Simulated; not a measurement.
## Electronic structure of MnO₂ in real space

```xyz
6
Lattice="4.4867 0.0000 0.0000 0.0000 4.4867 0.0000 0.0000 0.0000 2.9233" Properties=species:S:1:pos:R:3 pbc="T T T"
Mn    2.2434    2.2434    1.4617
Mn    0.0000    0.0000    0.0000
O     3.6115    0.8753    1.4617
O     3.1186    3.1186    0.0000
O     0.8753    3.6115    1.4617
O     1.3681    1.3681    0.0000
```

Space group P4₂/mnm; a structure from a database of computed crystals, not necessarily the ambient phase; computed pressure about −14 GPa in this cell; the SCF solution may not be the lowest one; the program warned that another magnetic order may lie lower; spin-polarised.

Theory: Kohn-Sham DFT of a periodic cell, r2SCAN, built-in PAW.

In a PAW calculation such maps are meaningful between the atoms, not at the nuclei.

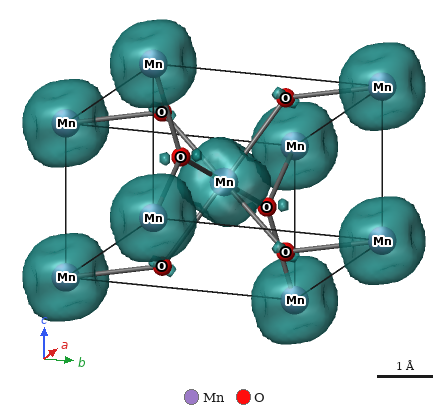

Figure 1. Isosurface of the magnetisation density (up minus down) at +0.3 e/Å³ (teal), seen at an oblique angle. Sticks mark near contacts.

Describe the spin distribution.

The spin density sits on Mn: +2.6 μB (×2) in one cell of 6 atoms: parallel moments (a ferromagnetic arrangement) in this solution. The cell of the calculation (6 atoms) carries 6.0 μB of net spin moment.

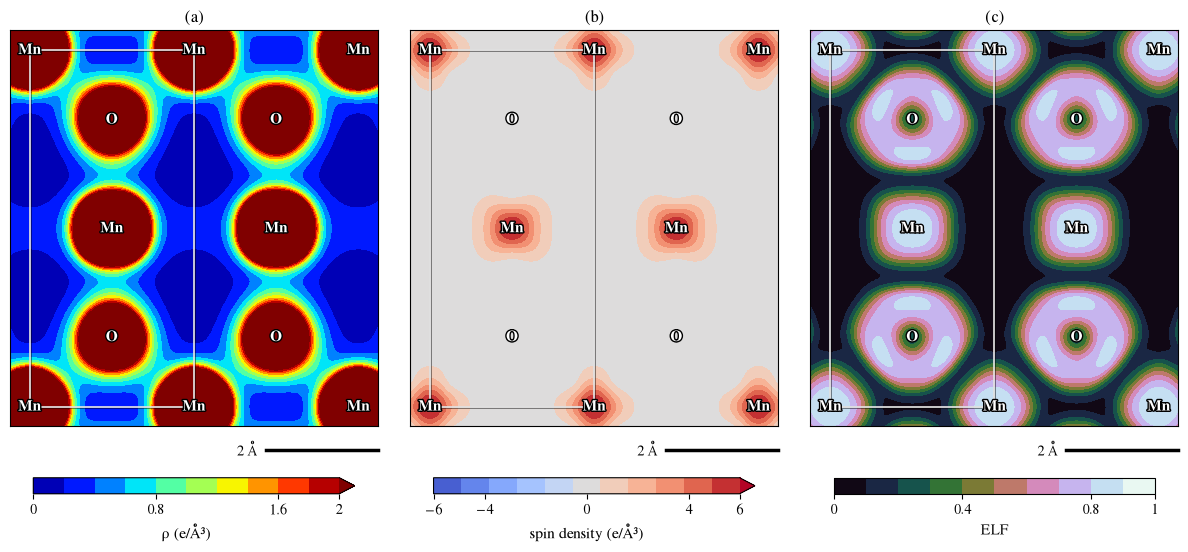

Figure 2. (a) valence pseudo-density; (b) magnetisation density (up minus down); (c) ELF on the (11̄0) plane of the conventional cell.

Describe what can be read from this map.

The section cuts through Mn and O sites.
Mn–O (1.92 Å): ρ is about 0.76 e/Å³ halfway; the ELF peaks at about 0.80 in the valence shell of O, 0.6 Å from its nucleus, and is about 0.25 at the midpoint; no shared electron pair shows on this line.
Between the atoms the lowest density in this plane is 0.06 e/Å³.
The features right at Mn lie inside the PAW spheres, where the map follows smoothed inner orbitals and isn't to be read closely.

Cost: a run of the r2SCAN single point behind this (6 atoms in its input) needed 39 s on one thread of Intel Xeon at 2.3 GHz, with a peak memory of 0.67 GiB. Launch command: `dft run input.yaml --threads 1 --pin off --max-ram 3584MiB --backend cpu --events-out ev --progress --plain --runs-dir out`. The host was shared, and the program was a development build.
